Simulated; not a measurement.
# Mn3AgN: parallel and opposed starts, part 2 of 2

Aim: find out whether Mn3AgN carries moments, and which collinear order costs least.

Plane-wave spin-polarised DFT; first run at PBEsol; each input names its own settings.

So far, largest site moment (μB): step 2 (start 1: ferro +++) 2.82; step 3 (ferrimagnetic, start moments [3.5, 3.5, -3.5, 0.0, 0.0] μB …) 2.83.

In doubt: warnings of the run leave room for a lower electronic state (steps 4, 5), so energies may not be the lowest and differences between runs may mislead; couplings from runs with rigid moments are approximate, which bears on exchange couplings and what follows from them.

### Step 4. Start 3: antiferro q=(1/2,1/2,1/2) +−+−+− (continued)

Level of this step: PBEsol; plane-wave spin-polarised DFT, collinear, default PAW files, self-consistent single point.

Site moment by atom:

```
atom  site moment (μB)
 Mn1              2.66
 Mn2             -2.66
 Mn3              2.66
 Mn4             -2.66
 Mn5              2.66
 Mn6             -2.66
 Ag7             -0.01
 Ag8              0.01
  N9              0.00
 N10              0.00
```

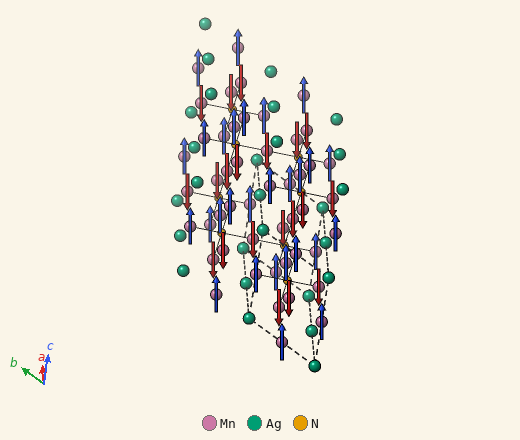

Site moment as arrows, the longest 2.66 μB. Up and down stand for the sign. Arrows give size and sign along the axis of quantisation, drawn up and down the page. The two directions have two colours. Bonds to atoms that aren't drawn are left out. 1×2×2 cells are drawn. Some periodic images of atoms are drawn too.

The run ends antiferromagnetic, with moments up to 2.66 μB, 18.5 meV an atom above the first run in free energy.

### Step 5. Order 4, typed as antiferro q=(0,0,1/2) +−+−+−

A self-consistent run from these starting moments shows which magnetic state they lead to.

The cell is doubled to 10 atoms to hold this order.

This run holds the same structure in another cell (a 8.039 → 4.019 Å, b 5.684 → 4.019 Å, c 5.684 → 8.039 Å, α 60.0 → 90.0°, β 45.0 → 90.0°, γ 45.0 → 90.0°).

File input.yaml:

```yaml
crystal:
  lattice:
    - [4.0195, 0.0, 0.0]
    - [0.0, 4.0195, 0.0]
    - [0.0, 0.0, 8.039]
  atoms:
    - { symbol: Mn, position: [0.0, 0.5, 0.25], spin: 3.5 }
    - { symbol: Mn, position: [0.0, 0.5, 0.75], spin: -3.5 }
    - { symbol: Mn, position: [0.5, 0.0, 0.25], spin: 3.5 }
    - { symbol: Mn, position: [0.5, 0.0, 0.75], spin: -3.5 }
    - { symbol: Mn, position: [0.5, 0.5, 0.0], spin: 3.5 }
    - { symbol: Mn, position: [0.5, 0.5, 0.5], spin: -3.5 }
    - { symbol: Ag, position: [0.0, 0.0, 0.0] }
    - { symbol: Ag, position: [0.0, 0.0, 0.5] }
    - { symbol: "N", position: [0.5, 0.5, 0.25] }
    - { symbol: "N", position: [0.5, 0.5, 0.75] }
magnetization:
  spin_polarized: true
kpoints:
  mp_grid: { grid: [10, 10, 5] }
hamiltonian:
  xc: pbesol
scf:
  occupations: { method: fermi_dirac, width: 0.15 }
checkpoint:
  write: ground.run
  compress: false
  write_wavefunctions: false
  write_every: 100000
```

Command:

```bash
$ dft run input.yaml --threads 4 --pin off --max-ram 8192MiB --backend cpu --events-out ev --progress --plain --runs-dir out
```

Numbers of over 12 decimals in the logs are rounded to 6 here.

What it wrote:

```text
[...]
Crystal: 10 atoms, lattice volume = 129.881 Å³
Basis set: ecut = 420 eV, 2547 PW (Γ)
Bands: 97, of which v1, the nominal top of the filled ones, is band 69 counted from 1 (68 counted from 0)
Symmetry: 8 space group operations
[...]
k-points: 63 of 500 (time reversal used)
[...]
Starting moments: Σ|m| = 21 μB on 6 of 10 sites
[...]
Per-site moments (μB) at R_I (Å): [(2.865339, 0.829022), (-2.865339, 0.829022), (2.865339, 0.829022), (-2.865339, 0.829022), (2.649682, 0.829022), (-2.649682, 0.829022), (0.012677, 1.172414), (-0.012677, 1.172414), (-0.049824, 0.829022), (0.049824, 0.829022)]
Free energy (F): -39014.650618 eV
[...]
Internal energy: -39014.052331 eV  (E = F + TS)
E sigma→0 (E₀):  -39014.351475 eV
Entropy (-TS):   -0.598287 eV (-59.829 meV/atom)
Fermi energy:    15.731179 eV
[...]
[key lines of the parts left out:]
SCF converged after 14 iterations
Magnetization: 0.0000 μB (69.0000 up, 69.0000 down)
```

The job ended after 38 s (4 threads of Arm Neoverse V2, shared host; peak memory 1.3 GiB).

The run ends antiferromagnetic, with moments up to 2.87 μB, 11.1 meV an atom below the first run in free energy.

### Step 6. Ranking

Lowest of the starts tried; no proof of the ground state. Ranking, by row:

```
                     typed order        final state  order kept  energy over the lowest (meV an atom)  energy (meV a magnetic atom)  largest moment (μB)  net moment (μB a cell)  atoms
                       ferri ++-      ferrimagnetic         yes                                     0                             0                2.831                   3.117      5
    antiferro q=(0,0,1/2) +-+-+-  antiferromagnetic         yes                                 11.18                         18.63                2.865                       0     10
                       ferro +++      ferromagnetic         yes                                 22.26                          37.1                2.825                   9.627      5
antiferro q=(1/2,1/2,1/2) +-+-+-  antiferromagnetic         yes                                 40.71                         67.85                2.657                       0     10
```

### Step 7. Against a Heisenberg model

Couplings from a run on the lowest state (rigid moments), the nearest shells, then any above a tenth of the largest J:

```
 pair  distance (Å)  mean J (meV)  range within the shell (meV)
Mn–Mn          2.84         -4.89                           7.4
Mn–Mn          4.02          1.87                           2.7
Mn–Mn          4.92          1.43                           1.4
Mn–Mn          5.68        -0.188                           6.7
Mn–Mn          6.36         0.278                           2.9
Mn–Mn          6.96         0.311                          0.28
Mn–Mn          7.52        -0.422                          0.20
Mn–Mn          8.04         0.676                           1.6
```

With E = −Σ J e·e over ordered pairs, summed pair by pair out to 8.53 Å, the orders cost (meV a magnetic atom):

```
                     typed order  self-consistent  from the couplings
                       ferri ++-              0.0                 0.0
    antiferro q=(0,0,1/2) +-+-+-             18.6                 6.2
                       ferro +++             37.1               -17.7
antiferro q=(1/2,1/2,1/2) +-+-+-             67.9               -15.6
```

### Step 8. What came out

| Quantity | Value |
| --- | --- |
| lowest state found | ferrimagnetic (typed ferri ++−) |
| largest site moment in that state | 2.83 μB |
| net moment a cell in that state | 3.12 μB |
| next state | antiferromagnetic, 18.6 meV a magnetic atom higher |

Of the runs that finished, the ferrimagnetic state from the start «ferri ++−» lies lowest, with moments up to 2.83 μB, 19 meV a magnetic atom below the next, an antiferromagnetic state. A coupling run on the lowest state with moments reads a negative rotation (-342 meV a cell at q = (0.00, 0.00, 0.00) of its cell, a point of a coarse mesh), so another order, collinear or not, may lie lower; for orders in the ranking the self-consistent energies outweigh this reading. The couplings rank the orders otherwise than the self-consistent runs; why was not tested. These are free energies at a smearing of 0.15 eV; extrapolated to zero width the step to the next state is 12.0 meV a magnetic atom.

Caveats: Only free energies at a smearing of 0.15 eV are compared; with states at the Fermi level the differences shift at zero width. Only 4 distinct end states were reached, which is no proof of the ground state: further patterns and wavevectors are not in the ranking. The cell is a database entry; whether it is the phase that this substance takes at low temperature was not checked, so the results belong to this structure alone.

[Logs and program files are shortened in this print: banners, set-up blocks, solver, clock and traceback lines can be left out without a mark of their own.]

[Logs are printed without paths, hosts, clocks, repeated set-up lines and the standing remarks that a program may print on its own settings, such as how far it seeks lower states.]

[Hosts, paths, dates, database ids (printed as entryN), source tags and the programs' standing remarks are cut or masked in the printed files.]

[Where a cell is said to come from a database of computed structures, the database is the Materials Project.]
